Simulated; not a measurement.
In doubt: the elements are of a kind flagged for part-filled d or f shells, though by formal charges that shell is empty here, so the flag may not apply.

System: VAg3O4 (I-42m).

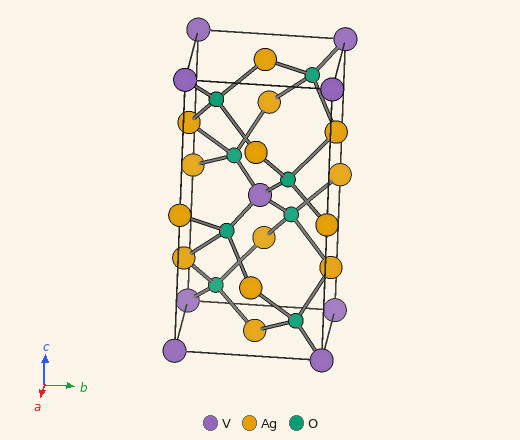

The structure (vanadium purple, silver orange, oxygen teal). Bonds to atoms that aren't drawn are left out. Some periodic images of atoms are drawn too.

```
V Ag O
1.0
    -2.48975    2.48975    4.86355
     2.48975   -2.48975    4.86355
     2.48975    2.48975   -4.86355
V Ag O
1 3 4
Cartesian
  0.0000 0.0000 0.0000
  0.0000 0.0000 4.8636
  2.4897 0.0000 2.4318
  0.0000 2.4897 2.4318
  1.4888 -1.4888 3.8737
  1.0010 1.0010 0.9899
  -1.4888 1.4888 3.8737
  1.4888 1.4888 5.8534
```

Geometry: measured cell, ions relaxed with LDA. The runs that relaxed it are not among those shown.

Gaps computed with an electronic-structure code without a self-energy: LDA 0.38 eV, LDA+SOC 0.35 eV and HSE06 2.02 eV.

Q: What gap should G0W0 on LDA give (6×6×6 mesh, 315 empty bands, screening to 110 eV, hard PAW files)?

About 1.36 eV: on its mesh the run moves the gap from 0.41 eV by +0.98 eV, and the mesh misses the edges by 0.03 eV. Among the scalar-relativistic levels given, HSE06 is nearest (+0.66 eV). Spin-orbit coupling is not in that value; its −0.03 eV at the LDA level would bring it to about 1.33 eV. Bands and cutoff are finite, so the gap is not at the basis limit. The miss can reach some tenths of an eV and take either sign; the mesh is an error of its own. The runs have no spin polarisation. For a closed low-spin shell that is the natural state; where a d or f shell is open it is a constraint, and the gap is then not the crystal's own. A d shell, filled or nearly so, lies near the gap. One-shot GW converges very slowly in bands there, not always from below, and on a semilocal start the gap tends to come out low; starts rich in exact exchange can overshoot instead. With d states at the gap, one-shot GW leans hard on its start. The many-body steps are scalar-relativistic: spin-orbit coupling is not in them.

Measured cost of this study's runs, whether or not they are used above (VAg3O4, 8 atoms), all on 1 × NVIDIA H100 80GB HBM3 (shared by up to 3 runs) with 4 threads of AMD EPYC 7R13 (Zen 3), shared host:

| run | level | k-mesh | cutoff | empty bands | screening cutoff | frequencies | wall time |
| --- | --- | --- | --- | --- | --- | --- | --- |
| SCF and bands | LDA | 6×6×6 | 420 eV | – | – | – | 5.6 s |
| G0W0 | LDA | 6×6×6 | 930 eV | 315 | 110 eV | contour deformation | 5.3 min |
| SCF and bands | HSE06 | 4×4×4 | 420 eV | – | – | – | 29 s |
| SCF and bands | LDA, spin-orbit | 6×6×6 | 420 eV | – | – | – | 8.3 s |

[Paths, hosts, dates, memory and timing lines, banners, echoed tables and standing remarks are left out of the program output.]

[Logs are printed without paths, hosts, clocks, repeated set-up lines and the standing remarks that a program may print on its own settings, such as how far it seeks lower states.]

[Runs of the session that timed out or met a known fault of the program may be left out.]

[Cells called generated may have been cut or substituted from an entry of the Crystallography Open Database or the Materials Project.]

[Hosts, paths, dates, database ids (printed as entryN), source tags and the programs' standing remarks are cut or masked in the printed files.]
